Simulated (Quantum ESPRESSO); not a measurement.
# Bands of ZrO₂ along high-symmetry lines

ZrO₂ in the trigonal space group R3̄m, with a = 3.632 Å and c = 8.799 Å. The plot shows bands taken from a PBE calculation by Quantum ESPRESSO (a plane-wave cutoff of 816 eV and 6 × 6 × 6 k-points). Dots are the computed points. Zero is the top of the valence band.

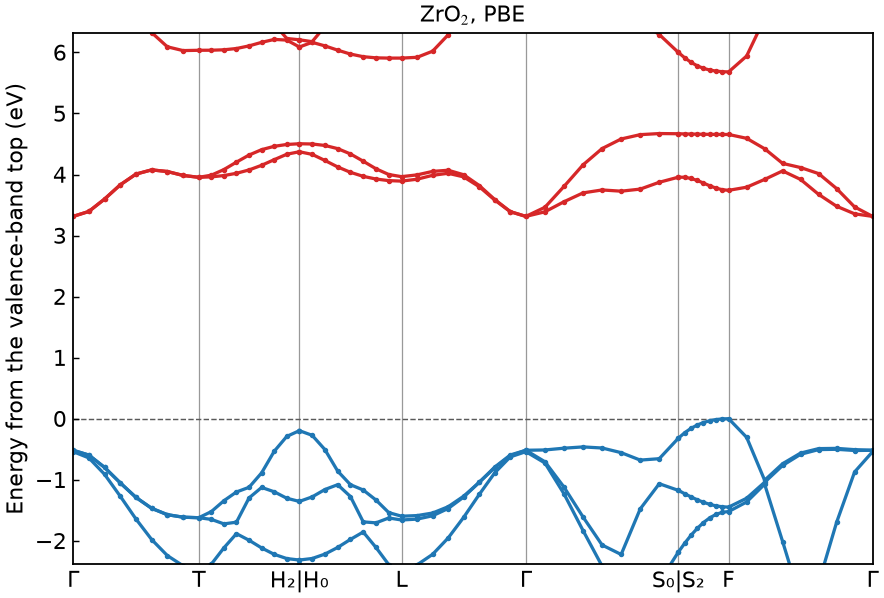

## Read from the plot

1. Where on the path does the valence band peak?
2. Where is the bottom of the conduction band?
3. Is the gap on this path direct, and how large is it?

## Answers

1. At F.
2. At Γ.
3. Indirect, 3.31 eV; the smallest vertical gap is 3.74 eV.

Gaps from PBE tend to fall short of measured ones, often by a third or more. This is not the usual form of ZrO₂, which has the space group P2₁/c.

Measured cost: 7.3 s on 4 MPI ranks of Intel Xeon Platinum 8259CL at 2.50GHz (Skylake/Cascade Lake), shared host (Quantum ESPRESSO's pw.x, bands at fixed density, PBE, ZrO2, 3 atoms, cutoff 60 Ry). The earlier runs whose files it reads are not counted.

[This study's Quantum ESPRESSO runs used version 7.5.]
